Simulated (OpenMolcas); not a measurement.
**Multiconfigurational calculation for Pr⁴⁺**

Pr⁴⁺, among 8 point charges of −1.5 e at 2.25 Å, hexagonal bipyramid (D6h), axial distortion 1.17, whose field is part of the energies. Computed at this level: state-averaged CASSCF, active space 1 electron in the shell 4f, basis ANO-RCC-VDZP, DKH2 scalar Hamiltonian, spin-orbit coupling by RASSI with atomic mean-field integrals (OpenMolcas).

**Key numbers**

- outcome: converged
- energy of the lowest spin-free term: −9237.99729 hartree
- energy of the lowest spin-orbit level: −9238.00521 hartree
- largest spread among components of a term: 0.0 cm⁻¹
- hardware: 1 CPU thread, shared host
- wall time: 2.3 s

**Notes**

Limits: point charges have no covalency.

**Input**
```
&GATEWAY
Coord
1

Pr 0.0 0.0 0.0
Basis=ANO-RCC-VDZP
Group=XYZ
NoMove
AngMom=0.0 0.0 0.0
AMFI
XField
4 Angstrom 0
2.250000 0.000000 0.000000 -1.500000
1.125000 1.948557 0.000000 -1.500000
1.125000 -1.948557 0.000000 -1.500000
0.000000 0.000000 2.632500 -1.500000
&SEWARD
&RASSCF
FileOrb=start.orb
Symmetry=2
Spin=2
nActEl=1 0 0
Inactive=15 12
Ras2=0 7
CIRoot=7 7 1
SDav=7
CIMx=300
Iter=120 100
PrWF=0.3
OrbListing=Nothing
MaxOrb=0
>>> COPY $Project.JobIph JOB001
&RASSI
NrOfJobIphs=1 7
1 2 3 4 5 6 7
IphNames
JOB001
EJob
SpinOrbit
DIPRint=1.0
SOCoupling=1000.0
Subsets=2
Property=9
'ANGMOM' 1 'ANGMOM' 2 'ANGMOM' 3 'MLTPL  1' 1 'MLTPL  1' 2 'MLTPL  1' 3
'AMFI' 1 'AMFI' 2 'AMFI' 3
SOProperty=3
'ANGMOM' 1 'ANGMOM' 2 'ANGMOM' 3
```

The file start.orb holds starting orbitals from an earlier step. A driver script formed the levels outside the program, from RASSI's spin-orbit matrix and the active-space energies, averaged over the components of each term or state.

Run as:
```bash
OMP_NUM_THREADS=1 MOLCAS_MEM=2252 MOLCAS_PROJECT=a pymolcas a.inp > a.log  # once for each step of the input, in one work folder
```

**Log (extracts)**
```
--- SEWARD ---
Basis set label: PR.ANO-RCC...7S6P4D2F1G.

      Electronic valence basis set:
      ------------------
      Associated Effective Charge  59.000000 au
      Associated Actual Charge     59.000000 au
      Nuclear Model: Point charge

      Shell  nPrim  nBasis  Cartesian Spherical Contaminant
         s      25       7        X
         p      22       6        X
         d      15       4                 X
         f      11       2                 X
         g       4       1                 X
                  Relativistic Douglas-Kroll-Hess integrals:
                    - DKH order of Hamiltonian: 2
                    - DKH order of Properties : 0
                  Atomic mean-field integrals
--- RASSCF ---
Wave function specifications:
      -----------------------------

      Number of closed shell electrons          54
      Number of electrons in active shells       1
      Max number of holes in RAS1 space          0
      Max nr of electrons in RAS3 space          0
      Number of inactive orbitals               27
      Number of active orbitals                  7
      Number of secondary orbitals              34
      Spin quantum number                      0.5
      State symmetry                             2
Orbital specifications:
      -----------------------

      Symmetry species                           1   2
                                                ag  au
      Frozen orbitals                            0   0
      Inactive orbitals                         15  12
      Active orbitals                            0   7
      RAS1 orbitals                              0   0
      RAS2 orbitals                              0   7
      RAS3 orbitals                              0   0
      Secondary orbitals                        21  13
      Deleted orbitals                           0   0
      Number of basis functions                 36  32
      Number of CSFs                             7
      Number of root(s) required                 7
      Iter CI   SX   CI       RASSCF       Energy    max ROT     max BLB   max BLB  Level Ln srch  Step   QN
          iter iter root      energy       change     param      element    value   shift minimum  type update
 Nr of preliminary CI iterations:   1
      Total energies have been shifted. Add                -9000.00 au
        1   1    8    0  -237.67930084    0.00E+00   1.78E-01*  11  24 2 -4.83E-01*  0.03   0.00    SX    NO
        2   1    8    0  -237.98288012   -3.04E-01* -5.33E-02   11  24 1  8.78E-02*  0.41   0.00    SX    NO
        3   1    7    0  -237.99318871   -1.03E-02* -8.06E-03   11  21 2  1.74E-02*  0.36   0.00    SX    NO
        4   1    7    0  -237.99370623   -5.18E-04*  4.08E-03   11  21 2  3.92E-03*  0.37   0.00    SX    NO
        5   1    7    0  -237.99375124   -4.50E-05*  2.21E-03   11  15 2 -2.16E-03*  0.37   1.21    QN   YES
        6   1    6    0  -237.99376064   -9.40E-06* -9.61E-04   11  15 2 -7.45E-04*  0.37   1.04    QN   YES
        7   1    6    0  -237.99376191   -1.28E-06*  4.19E-04   11  21 2 -3.64E-04*  0.37   1.09    QN   YES
        8   1    5    0  -237.99376219   -2.81E-07*  1.91E-04   11  21 2 -1.01E-04*  0.37   1.22    QN   YES
        9   1    5    0  -237.99376221   -1.95E-08*  1.36E-04   12  16 2  3.97E-05   0.37   0.85    QN   YES
       10   1    4    0  -237.99376222   -3.37E-09  -1.82E-05   12  16 2  2.01E-05   0.37   0.97    QN   YES
      Convergence after 10 iterations
       11   1    4    0  -237.99376222   -5.11E-10  -1.82E-05   12  16 2  1.08E-05   0.37   0.97    QN   YES
      Natural orbitals and occupation numbers for root  1
      sym 2:   0.000000  -0.000000   0.000000   1.000000   0.000000  -0.000000  -0.000000
      Natural orbitals and occupation numbers for root  2
      sym 2:  -0.000000  -0.000000   0.000000  -0.000000   1.000000   0.000000   0.000000
      Natural orbitals and occupation numbers for root  3
      sym 2:  -0.000000  -0.000000   1.000000   0.000000  -0.000000   0.000000  -0.000000
::    RASSCF root number  1 Total energy:  -9237.99729101
::    RASSCF root number  2 Total energy:  -9237.99677578
::    RASSCF root number  3 Total energy:  -9237.99677578
::    RASSCF root number  4 Total energy:  -9237.99537164
::    RASSCF root number  5 Total energy:  -9237.99537164
::    RASSCF root number  6 Total energy:  -9237.98785222
::    RASSCF root number  7 Total energy:  -9237.98689746
--- RASSI ---
SPIN-FREE ENERGIES:
  (Shifted by EMIN (a.u.) =      -9237.9972910052)

 SF State       Relative EMIN(au)   Rel lowest level(eV)    D:o, cm**(-1)      L_eff

     1             0.0000000000        0.0000000000              0.0000         3.0
     2             0.0005152216        0.0140198931            113.0781         3.0
     3             0.0005152221        0.0140199071            113.0782         3.0
     4             0.0019193670        0.0522286376            421.2524         3.0
     5             0.0019193676        0.0522286523            421.2525         3.0
     6             0.0094387847        0.2568424165           2071.5738         3.0
     7             0.0103935485        0.2828228615           2281.1202         3.0
     Dipole printing threshold changed to   1.00000000E+00
Eigenvalues of complex Hamiltonian:
   -----------------------------------
  (Shifted by EMIN (a.u.) =      -9237.9972910052)

 SO State       Relative EMIN(au)   Rel lowest level(eV)    D:o, cm**(-1)     J-value

     1            -0.0079143280        0.0000000000              0.0000         2.5
     2            -0.0079143280        0.0000000000              0.0000         2.5
     3            -0.0066658849        0.0339718667            274.0016         2.1
     4            -0.0066658849        0.0339718667            274.0016         2.1
     5            -0.0002901713        0.2074638732           1673.3090         1.3
     6            -0.0002901713        0.2074638732           1673.3090         1.3
     7             0.0063531592        0.3882381049           3131.3515         3.5
     8             0.0063531592        0.3882381049           3131.3515         3.5
     9             0.0070923687        0.4083530201           3293.5892         3.2
    10             0.0070923687        0.4083530201           3293.5892         3.2
    11             0.0100059019        0.4876342958           3933.0358         2.5
    12             0.0100059019        0.4876342958           3933.0358         2.5
    13             0.0161204657        0.6540200550           5275.0275         1.4
    14             0.0161204657        0.6540200550           5275.0275         1.4
Weights of the five most important spin-orbit-free states for each spin-orbit state.

 SO State  Total energy (au)           Spin-free states, spin, and weights
 -------------------------------------------------------------------------------------------------------
    1        -0.007914       1 0.5  0.4453    2 0.5  0.2774    3 0.5  0.2774    5 0.5  0.0000    6 0.5  0.0000
    2        -0.007914       1 0.5  0.4453    2 0.5  0.2774    3 0.5  0.2774    5 0.5  0.0000    6 0.5  0.0000
    3        -0.006666       4 0.5  0.3364    5 0.5  0.3364    3 0.5  0.1636    2 0.5  0.1636    1 0.5  0.0000
    4        -0.006666       4 0.5  0.3364    5 0.5  0.3364    3 0.5  0.1636    2 0.5  0.1636    1 0.5  0.0000
    5        -0.000290       6 0.5  0.3232    7 0.5  0.2877    5 0.5  0.1945    4 0.5  0.1945    1 0.5  0.0000
    6        -0.000290       6 0.5  0.3232    7 0.5  0.2877    5 0.5  0.1945    4 0.5  0.1945    1 0.5  0.0000
    7         0.006353       1 0.5  0.5547    2 0.5  0.2226    3 0.5  0.2226    5 0.5  0.0000    4 0.5  0.0000
    8         0.006353       1 0.5  0.5547    2 0.5  0.2226    3 0.5  0.2226    5 0.5  0.0000    4 0.5  0.0000
    9         0.007092       3 0.5  0.3364    2 0.5  0.3364    4 0.5  0.1636    5 0.5  0.1636    1 0.5  0.0000
   10         0.007092       3 0.5  0.3364    2 0.5  0.3364    4 0.5  0.1636    5 0.5  0.1636    1 0.5  0.0000
   11         0.010006       5 0.5  0.3052    4 0.5  0.3052    6 0.5  0.2252    7 0.5  0.1644    2 0.5  0.0000
   12         0.010006       5 0.5  0.3052    4 0.5  0.3052    6 0.5  0.2252    7 0.5  0.1644    2 0.5  0.0000
```

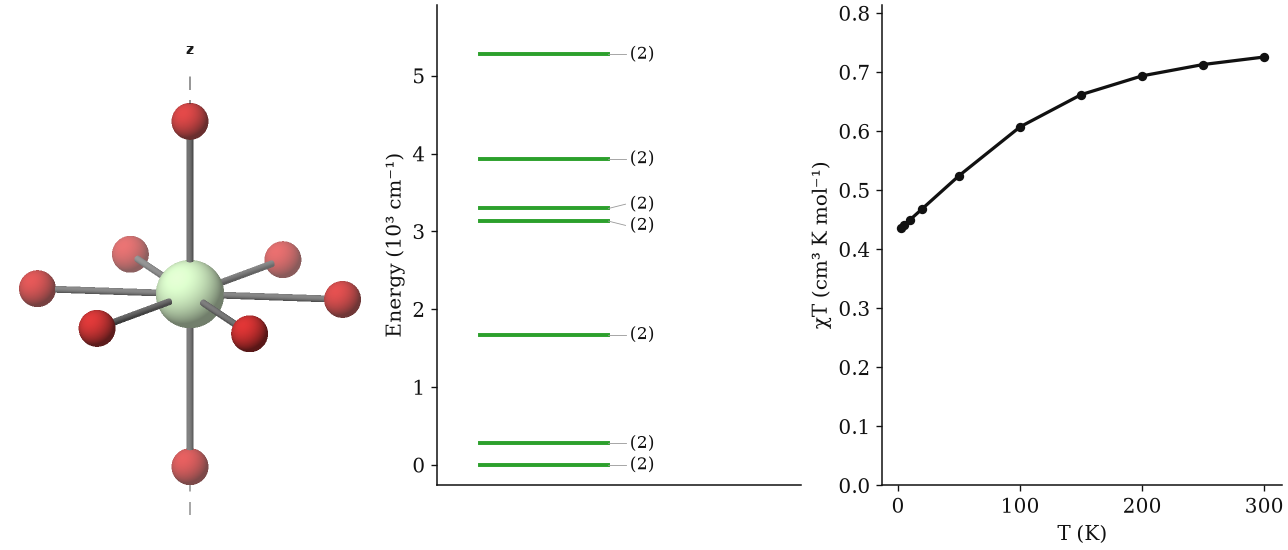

*Pr⁴⁺ (4f) among 8 point charges of −1.5 e at 2.25 Å, arranged as: hexagonal bipyramid (D6h), axial distortion 1.17, with its levels and susceptibility. Labels give the representation in O, Td, D4 or D3 as the site allows (double group for half-integer spin) where it could be assigned and, in brackets, the degeneracy; spin-free states, where drawn, share the zero of the spin-orbit levels. Powder susceptibility by Van Vleck's formula.*

The ground level is a Kramers doublet, 100 % from states of spin multiplicity 2, effective J = 2.50, with |mJ| = 1/2 the largest share (100 %). Its principal g values are 0.89, 2.55 and 2.55, easy-plane. The next level lies at 274 cm⁻¹. The lowest J multiplet spreads over 1,670 cm⁻¹. χT is 0.435 cm³ K mol⁻¹ at 2 K and 0.726 at 300 K, an effective moment of 2.41 μB.
